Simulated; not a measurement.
**NiH2S2: single-point calculation**

System: NiH2S2 (Ni(SH)2), multiplicity 3.
Method: UKS PBE0-D4/def2-TZVP.

The geometry comes from this level: PBE0-D4/def2-TZVP. Figures and captions count atoms from 1; the log counts them from 0 in places.

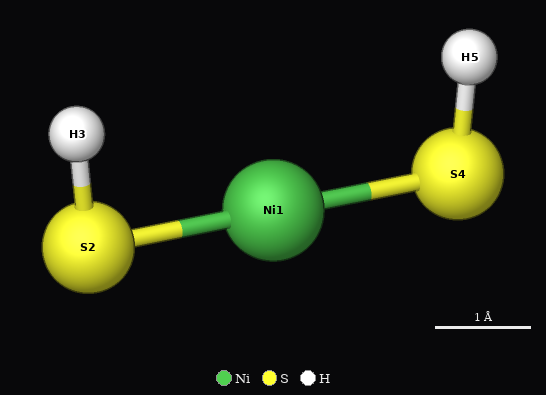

*The structure as given in the input (ball-and-stick view, seen at a tilt; atoms are numbered from 1 in the order of the input). Sticks mark near contacts.*

Bond lengths as drawn: H–S 1.35 Å and Ni–S 2.14 Å.

## Results in brief

```tsv
quantity	value
outcome	converged
total energy	−62735.3289 eV
mean-field energy	−62735.2338 eV
dispersion energy	−0.0950 eV
⟨S²⟩	2.012
SCF solution under orbital rotations	stable
HOMO (either spin)	−7.31 eV
LUMO (either spin)	−3.92 eV
largest force (length of the vector)	0.014 eV/Å
dipole moment	1.42 D
hardware	4 threads of Arm Neoverse V2, 23 GiB of memory available, shared host
wall time	7 s (CPU time 25 s)
peak memory	0.38 GiB
```

## The input
```yaml
crystal:
  periodic: [false, false, false]
  atoms:
    - {symbol: Ni, position_ang: [0.235333, -0.477302, -0.009729]}
    - {symbol: S, position_ang: [0.573062, -0.357974, 2.103470]}
    - {symbol: H, position_ang: [0.001698, 0.851133, 2.254743]}
    - {symbol: S, position_ang: [-0.109989, -0.610435, -2.120833]}
    - {symbol: H, position_ang: [-0.700093, 0.594568, -2.227651]}
basis:
  gaussian: {orbitals: def2-TZVP, initial_orbitals: start.molden}
magnetization: {spin_polarized: true, initial_magnetization: 2}
hamiltonian: {xc: pbe0, dispersion: d4}
scf: {omitted_lower_state_checks: [starts]}
output: {forces: true, orbitals: {seedname: orbitals}}
```

Run as:
```bash
dft run in.yaml --threads 4 --pin off --events-out ev --progress --plain --max-ram 3916MiB
```

## Output
```
Functional definition: PBE0
  name "PBE0"
  cite "Adamo & Barone, J. Chem. Phys. 110, 6158 (1999) doi:10.1063/1.478522"
  cite "Perdew, Burke & Ernzerhof, Phys. Rev. Lett. 77, 3865 (1996) doi:10.1103/PhysRevLett.77.3865"
  parent pbe
  parameter a = 0.25
  parameter kappa = 0.804
  parameter beta = 0.06672455060314922
  exchange = (1 - a)*pbe_x(kappa = kappa, mu = beta*pi^2/3) + a*exact_x
  correlation = pbe_c(beta = beta)
these checks for a lower state are left out or cut short: starts
974 factors; integrals over basis functions are off by at most 1.0e-3 eV
mean field evaluation 1: about -62732.7348 eV, gradient 1.0e2 eV
mean field evaluation 2: about -62734.9276 eV, gradient 3.8e0 eV
mean field evaluation 4: about -62735.2265 eV, gradient 5.5e-1 eV
mean field evaluation 8: about -62735.2338 eV, gradient 2.0e-3 eV
mean field evaluation 16: about -62735.2338 eV, gradient 8.4e-6 eV
mean field -62735.23381400 eV, -2305.4773191956 hartree, gradient 3.3e-7 eV, S^2 2.011692; 0 other end points of the search recorded, 0 dependent functions left out
the calculation of the forces begins
reference -62735.23384048 eV, -2305.4773201687 hartree; 32, 30 occupied and 99, 101 virtual orbitals, 974 factors
Total energy: -62735.32888198 eV, -2305.4808128795 hartree
Atom 0 at     0.235333    -0.477302    -0.009729 Å, force    -0.003868    -0.001497     0.001500 eV/Å
Atom 1 at     0.573062    -0.357974     2.103470 Å, force    -0.005186     0.003399    -0.008597 eV/Å
Atom 2 at     0.001698     0.851133     2.254743 Å, force     0.005380    -0.003666    -0.002624 eV/Å
Atom 3 at    -0.109989    -0.610435    -2.120833 Å, force     0.002779     0.011461     0.008062 eV/Å
Atom 4 at    -0.700093     0.594568    -2.227651 Å, force     0.000895    -0.009697     0.001659 eV/Å
Dipole moment:    -0.126322     0.268393     0.004406 e Å
Checks for a lower state left out: starts
```

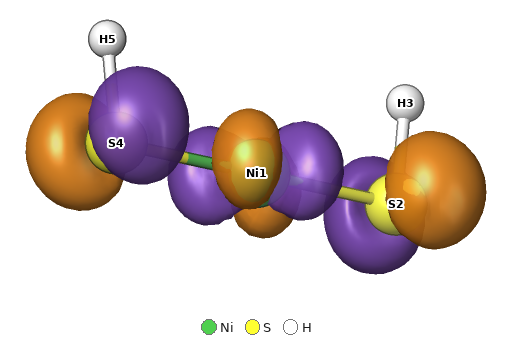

*One frontier orbital at ±0.15 Å⁻³ᐟ² (orange and purple are the two phases), seen at an oblique angle.*

The LUMO (β), at −3.92 eV.

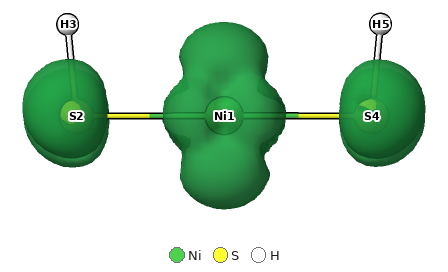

*Isosurface of the spin density (α minus β) at +0.03 e/Å³ (green), seen face on.*

The unpaired spin (2 electrons) lies mostly on Ni1 (about 1.6), S2 (about 0.2) and S4 (about 0.2), in electrons by Hirshfeld's partition.

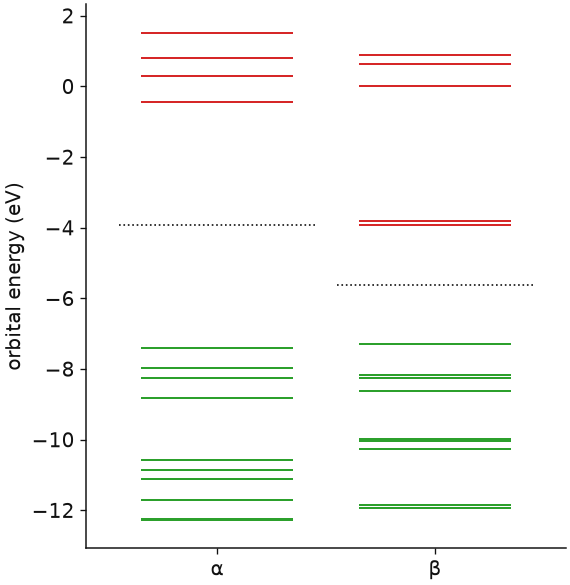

*Orbital energies near the frontier for α and β spins; the dotted line parts filled from empty levels, and levels within 0.02 eV of each other stand side by side.*

α: highest filled −7.40 eV, lowest empty −0.43 eV, 6.97 eV apart; β: highest filled −7.31 eV, lowest empty −3.92 eV, 3.39 eV apart.

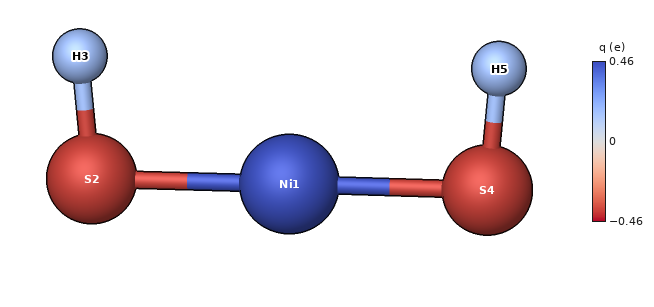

*Mulliken charges, as the colour of each atom (ball-and-stick view, seen at a tilt; atoms are numbered from 1 in the order of the input; Mulliken charges depend strongly on the basis).*

By element: Ni +0.44, S −0.39 and H +0.17 e.
